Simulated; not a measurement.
# H_i (bond centre, by O) in Li3VO4 (Pmn2_1), charge +1, part 2 of 2

One charge state (+1) of a hydrogen interstitial in Li3VO4 (Pmn2_1), run in a cell of 64 host atoms with 1 H put in.

Plane-wave PAW DFT, LDA; relaxation and single points of a defect supercell at fixed charge in a uniform background.

So far: Starting point; Relaxing the atoms, LDA.

## (2) Relaxing the atoms, LDA (continued)

Level of this step: plane-wave PAW DFT, LDA; relaxation of all atoms of a defect supercell at fixed charge in a uniform background.

Relaxation path:

```tsv
step	energy less that of the first step (eV)	largest force component (eV/Å)
1	0.0000	59.3392
2	-10.8673	17.0307
3	-13.6916	7.6307
4	-15.0229	3.1048
5	-15.8603	2.4412
6	-16.4247	2.4463
7	-16.9533	3.9239
8	-17.7478	4.6069
9	-18.3476	2.3821
10	-18.6341	1.8845
11	-18.8129	0.6336
12	-18.9139	0.3753
13	-18.9672	0.7252
14	-18.9938	0.2158
15	-18.9988	0.1093
16	-19.0033	0.0501
17	-19.0038	0.0445
18	-19.0041	0.0113
19	-19.0041	0.0021
```

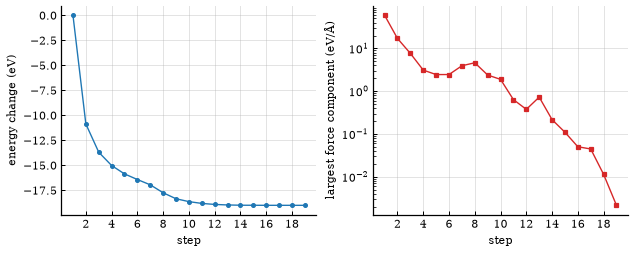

Energy and largest force along the relaxation.

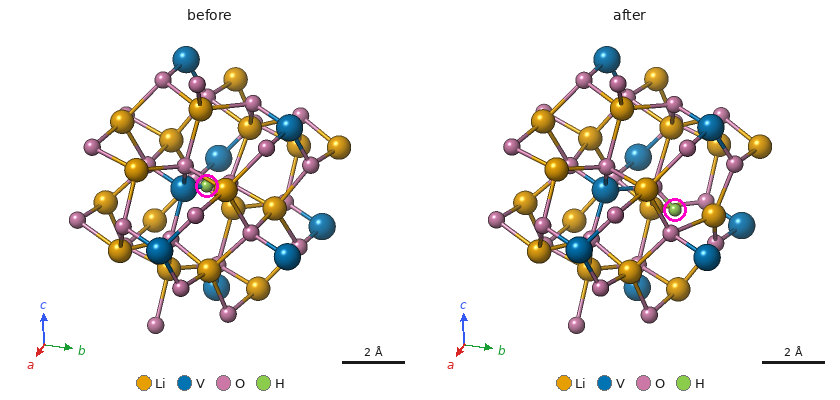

Before and after: the atoms that start within 5 Å of the centre. H65, which moves most, is ringed if it is among them.

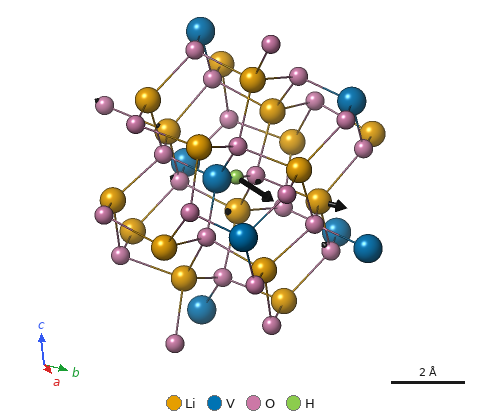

Displacements in the relaxation from the typed sites near the centre, scaled, the mean shift taken out; the longest in the cell stands for 1.78 Å.

The atoms that moved most (Å, from the sites as typed, ahead of the random displacement, the mean shift of all atoms taken out):

```tsv
atom	dx	dy	dz	length
H65	0.708	-1.143	1.161	1.776
Li16	0.095	0.109	0.746	0.760
Li10	0.008	-0.145	-0.202	0.249
O44	-0.038	0.146	-0.159	0.219
O52	0.024	-0.167	0.054	0.177
O49	-0.003	0.038	-0.150	0.155
Li21	0.071	0.084	0.075	0.133
O41	-0.015	0.022	-0.125	0.128
```

The largest force component ends at 0.0021 eV/Å, within the tolerance of 0.01 eV/Å. The energy fell by 19.00 eV, counted from the randomly displaced start.

Neighbours of H65 at the end:

```tsv
atom	distance (Å)
O52	1.016
O44	1.716
Li16	1.956
Li10	2.021
V32	2.518
Li20	2.636
Li24	2.686
O38	2.702
V27	2.710
O54	2.733
O64	2.738
```

## (3) Levels and charges at this geometry

This run also reports how far each state near the gap is spread.

The input, qp1.point/input.yaml:

```yaml
crystal:
  checkpoint: "../qp1.relax_smeared.run"
  host: checkpoint
total_charge: 1
basis:
  ecutwfc: 420
  xc_grid: 2
hamiltonian:
  xc: lda
kpoints:
  mp_grid: { grid: [1, 1, 1] }
scf:
  occupations: { method: fermi_dirac, width: 0.01 }
  max_iter: 60
output:
  forces: true
  eigenvalues: true
  charged_corrections:
    epsilon: [3.25, 3.13, 3.33]
    static_epsilon: [6.65, 6.29, 7.7]
    defect_position: [0.655632, 0.584557, 0.684134]
  eigenstates: { localisation: true }
  populations: true
  band_densities: [{ bands: [v1, v1] }, { bands: [c1, c1] }]
  write_density: true
  write_potential: true
  volumetric_format: npy
checkpoint:
  write: "../qp1.point.run"
  compress: false
  write_wavefunctions: false
  write_every: 100000
```

Launch:

```
dft run input.yaml --threads 4 --pin off --max-ram 7536MiB --backend cpu --events-out ev --progress --plain --runs-dir out
```

Numbers of over 12 decimals in the logs are rounded to 6 here.

The log of the run:

```text
[...]
crystal.checkpoint: the structure is that of <dir>, a `relax` run, at its step 19: its result, under lda at a charge of 1 e; 65 atoms read, 0 with a starting moment; no density is read with it (checkpoint.read); crystal.structure_sha256 for this input is
[...]
Crystal: 65 atoms, lattice volume = 635.003 Å³
Basis set: ecut = 420 eV, 12421 PW (Γ), exchange–correlation on 128×128×128 points (8 copies of the dense FFT grid, shifted against one another)
Bands: 249, of which v1, the nominal top of the filled ones, is band 184 counted from 1 (183 counted from 0)
Symmetry: 1 space group operations
[...]
k-points: 1
[...]
SCF iter   1: F=—  HF=-45587.658676 eV  |F-HF|=—  |Δ(HF+E_count)|=         —  Δρ=1.79e-2  dr2=2.32e0  ethr=1.77e-3  ⟨swp⟩=5.0  Hψ=824  notcnv=0  defer=33
[...]
SCF iter  14: F=-45587.188566 eV  HF=-45587.188566 eV  |F-HF|=7.42e-8  |Δ(HF+E_count)|=   8.33e-9  Δρ=3.35e-6  dr2=8.09e-8  ethr=2.72e-11  ⟨swp⟩=6.0  Hψ=1229  notcnv=0
SCF 1 converged in 14 iterations: F = -45587.188566 eV  dr2 = 8.09e-8
[...]
SCF converged after 14 iterations
Free energy (F): -45587.188566 eV
[...]
Internal energy: -45587.188566 eV  (E = F + TS)
E sigma→0 (E₀):  -45587.188566 eV
Fermi energy:    5.087671 eV
[...]
--- Forces (eV/Å), atoms counted from 1 ---
  atom   1  Li    -0.00037882     0.00009834    -0.00028380
  atom   2  Li     0.00036670     0.00040284     0.00026318
  [... 7 atoms left out ...]
  atom  10  Li     0.00079914     0.00008589     0.00007075
  [... 2 atoms left out ...]
  atom  13  Li    -0.00026423     0.00006014    -0.00003855
  [... 10 atoms left out ...]
  atom  24  Li     0.00078262    -0.00028713     0.00041050
  [... 7 atoms left out ...]
  atom  32  V      0.00126371    -0.00161593     0.00016720
  [... 14 atoms left out ...]
  atom  47  O     -0.00041872    -0.00082186     0.00027117
  [... 4 atoms left out ...]
  atom  52  O     -0.00132074     0.00144841    -0.00073634
  [... 3 atoms left out ...]
  atom  56  O      0.00028447     0.00156409    -0.00026538
  [... 4 atoms left out ...]
  atom  61  O      0.00052941    -0.00032158    -0.00042499
  [... 2 atoms left out ...]
  atom  64  O      0.00038956    -0.00013005     0.00026953
  atom  65  H      0.00030645    -0.00204299     0.00083576
  max |Σ_I F_I| component: 3.03e-5 eV/Å
[...]
F Makov-Payne    = n/a  (the rows are of the electrons' constant alone; dft place-levels tells what screens the charge)
[...]
--- Band table (eV) ---
[...]
--- Löwdin populations: 65 sites ---
  site symbol       q [e]
     0     Li      2.2627
     1     Li      2.2645
  [... 7 atoms left out ...]
     9     Li      2.2593
  [... 2 atoms left out ...]
    12     Li      2.2635
  [... 10 atoms left out ...]
    23     Li      2.2618
  [... 7 atoms left out ...]
    31      V     11.6654
  [... 14 atoms left out ...]
    46      O      6.7099
  [... 4 atoms left out ...]
    51      O      6.7340
  [... 3 atoms left out ...]
    55      O      6.7264
  [... 4 atoms left out ...]
    60      O      6.7207
  [... 2 atoms left out ...]
    63      O      6.7810
    64      H      0.6553
  spilling = 0.006266 (of n_electrons = 368.000000)
--- Band densities, each state counted as filled ---
  window                                       electrons  max residual (eV)  cut levels
  bands: [v1, v1]                               2.000000            8.4e-10           0
  bands: [c1, c1]                               2.000000             1.2e-5           0
```

Elapsed: 5.5 s, on 4 threads of Intel Xeon Platinum 8488C (Sapphire Rapids), shared host; peak memory 0.84 GiB.

In the SCF lines HF is the Harris–Foulkes energy and dr2 the Hartree energy of the density residual, in eV; the loop may stop once dr2 is under the threshold and the program's other checks hold. Hψ counts applications of the Hamiltonian.

States next to the filling edge at the first k-point, on the run's own zero (eigenstates.tsv). The participation number counts the atoms that a state is spread over, of 65; bands count from 0.

```tsv
spin	band	energy (eV)	occupation	participation	largest share on	share
both	178	3.174	2.00	14.7	O40	0.12
both	179	3.196	2.00	17.3	O63	0.13
both	180	3.216	2.00	19.2	O48	0.12
both	181	3.265	2.00	18.7	O51	0.12
both	182	3.318	2.00	22.9	O51	0.09
both	183	3.337	2.00	23.5	O45	0.10
both	184	6.837	0.00	2.3	V32	0.64
both	185	6.988	0.00	2.2	V32	0.66
both	186	7.397	0.00	4.9	V27	0.33
both	187	7.410	0.00	2.7	V27	0.59
both	188	7.446	0.00	3.1	V29	0.55
```

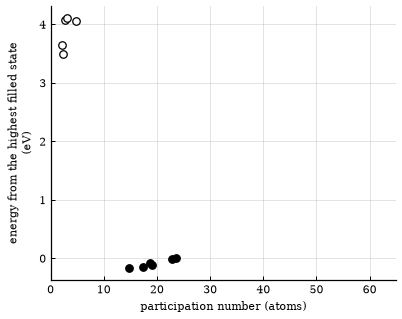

States next to the filling edge at the first k-point: energy against spread. Filled marks are occupied, open marks empty.

Under LDA at the zone centre alone, the highest filled state is spread over 24 of 65 atoms, and the lowest empty one, 3.50 eV above it, is spread over 2 of 65 atoms.

Löwdin populations of the atoms near the centre, and their excess over far atoms of the same element, which can also hold differences between inequivalent host sites (the log counts sites from 0):

```tsv
atom	distance from the centre (Å)	electrons	excess
V32	0.85	11.665	-0.030
O52	0.98	6.734	-0.061
H65	1.78	0.655	-
O61	2.08	6.721	-0.074
O56	2.11	6.726	-0.068
O47	2.17	6.710	-0.085
Li24	2.46	2.262	-0.002
Li10	2.58	2.259	-0.004
```

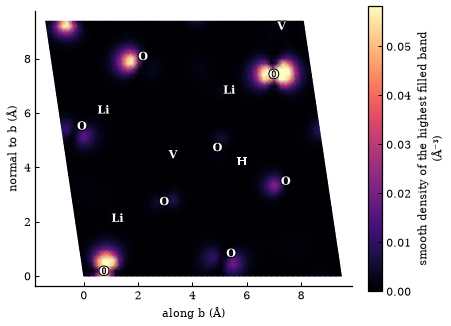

Smooth density of the highest filled band in the bc plane at fractional x = 0.656, through the centre, with atoms of Li and V and O and H within 0.45 Å of it.

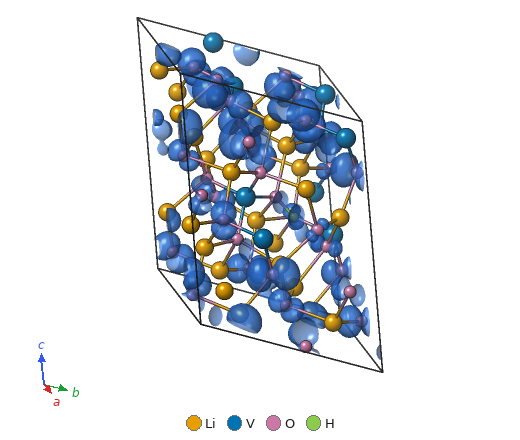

Surface of smooth density of the highest filled band = 0.012 Å⁻³, which holds about 70 % of the integral of its size. Bonds to atoms that aren't drawn are left out.

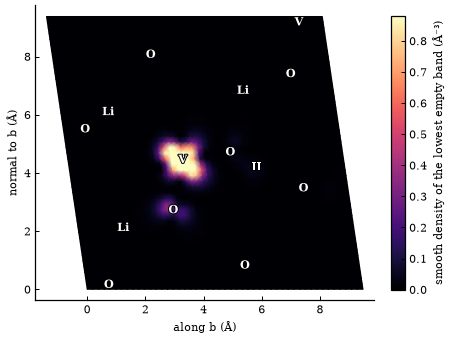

Smooth density of the lowest empty band in the bc plane at fractional x = 0.656, through the centre, with atoms of Li and V and O and H within 0.45 Å of it.

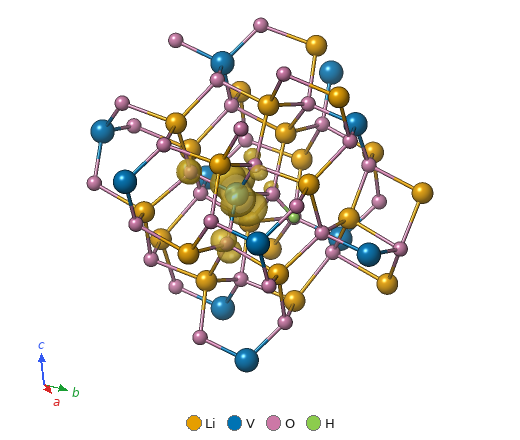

Surface of smooth density of the lowest empty band = 0.083 Å⁻³, which holds about 70 % of the integral of its size. Atoms within 5.5 Å of the centre are drawn.

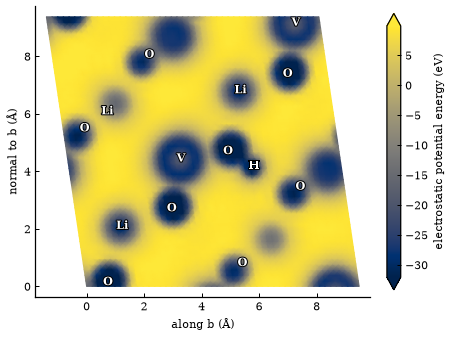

Electrostatic potential energy in the bc plane at fractional x = 0.656, through the centre, with atoms of Li and V and O and H within 0.45 Å of it. With pseudopotentials it is smooth inside the atoms' cores, unlike the true potential.

From the caveats of place-levels on the LDA run of this state at the zone centre alone, each cut to its opening words:

- charge +1: it parts from the run at its places by a charge that spreads by about 2.3 Å along one vector (1.3 Å or more is wide), by its potential at epsilon [3.25, 3.13, [...]
- charge +1: its only k-point is the zone centre, where a defect's energies can be off by tenths of an eV or more
- charge +1: its alignment with the host at atomic sites is doubtful: the mean over the far sites moves by -0.0784 eV from their farther parts to their nearer, more than [...]

## (4) Outcome

```json
{
 "charge": "+1",
 "total moment": "none, the run has no spin polarisation",
 "energy gained in the first finished relaxation of this state as set up": "19.00 eV, from the start as set up",
 "largest displacement from the places given at the start": "1.78 Å",
 "neighbours of H65": "O 1.02, O 1.72, Li 1.96, Li 2.02, V 2.52, Li 2.64, Li 2.69 Å",
 "highest filled state at the first k-point": "spread over 24 of 65 atoms",
 "lowest empty state at the first k-point": "3.50 eV above it, spread over 2 of 65 atoms"
}
```

**Reading.** At charge +1 the cell relaxes by 19.00 eV from its start (a figure that depends in part on that start) in its first finished relaxation; after the last one (LDA) atoms stand up to 1.78 Å from the places given at the start; at the first k-point the highest filled state is spread over 24 of 65 atoms and the lowest empty one lies 3.50 eV above it. place-levels (LDA) holds charge +1 at 0 μB. The energy fell by 19.004 eV from the randomly displaced start; against the sites as typed, H65 ends farthest off, by 1.78 Å, once the mean shift is taken out. H65 ends 1.78 Å from where it was put, so the defect's name tells the start alone. Against a neutral run at the same places, place-levels reads the difference in charge as wide (2.26 Å where it is widest against the cell, wide from 1.32 Å); the carrier so read can be that of either run. Keep in mind: sampling at the zone centre alone can move energies of charged and open-shell states by tenths of an eV or more in cells of this size; LDA makes the gap too small and tends to spread out bound carriers.

[Logs are printed without paths, hosts, clocks, repeated set-up lines and the standing remarks that a program may print on its own settings, such as how far it seeks lower states.]

[Hosts, paths, dates, database ids (printed as entryN), source tags and the programs' standing remarks are cut or masked in the printed files.]

[A defect's name tells the site on which it was built; relaxed atoms can leave that site.]

[For some hosts the program warned that the k-mesh of the response run may be too coarse for force constants and the static dielectric constant; such warnings are not shown here.]
